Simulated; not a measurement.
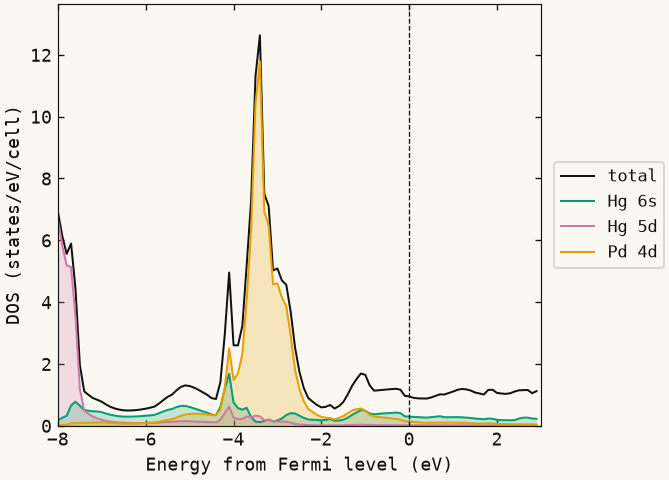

Density of states. Energies are counted from the Fermi level. The partial curves are projected on Löwdin-orthogonalised atomic shells; they sum to less than the total at higher energies, where shells without a projector contribute.

This input was run:

```
crystal:
  lattice:
    - [4.3398287825, 0.0, 0.0]
    - [0.0, 4.3398287825, 0.0]
    - [0.0, 0.0, 4.3398287825]
  atoms:
    - { symbol: Hg, position: [0.5, 0.0, 0.5] }
    - { symbol: Hg, position: [0.0, 0.5, 0.5] }
    - { symbol: Hg, position: [0.5, 0.5, 0.0] }
    - { symbol: Pd, position: [0.0, 0.0, 0.0] }
basis:
  ecutwfc: 420
kpoints:
  mp_grid: { grid: [6, 6, 6] }
hamiltonian:
  xc: pbe0
scf:
  occupations: { method: gaussian, width: 0.1 }
output:
  forces: true
  stress: true
  eigenvalues: true
  populations: true
  dos: { projected: true, de: 0.02 }
  bader: false
  write_density: true
  write_potential: true
  elf: true
  volumetric_format: npy
```

Launched with:
```bash
dft run input.yaml --threads 2 --pin off --max-ram 5120MiB --backend cpu --events-out ev --progress --plain --runs-dir out
```

> Metal or insulator, and how many states lie at the Fermi level?

It is a metal. The density of states at the Fermi level is about 0.97 per eV and cell (mean within 0.25 eV), or 0.24 per atom.

> Where is the tallest peak in the window, and which states make it?

The tallest peak in the window is at −3.4 eV; by projected weight it is Pd 4d almost alone.

> Where is the centre of the Pd 4d band?

Over the range shown, the centre of the Pd 4d weight lies 3.2 eV below the Fermi level, and the shell is essentially full.

Spin-orbit coupling is left out, which matters for Hg.

Run time: the PBE0 single point behind this (4 atoms in its input) needed 72 s on 2 threads of Arm Neoverse V2. The host was shared, so the time is rough. The program was a development build.
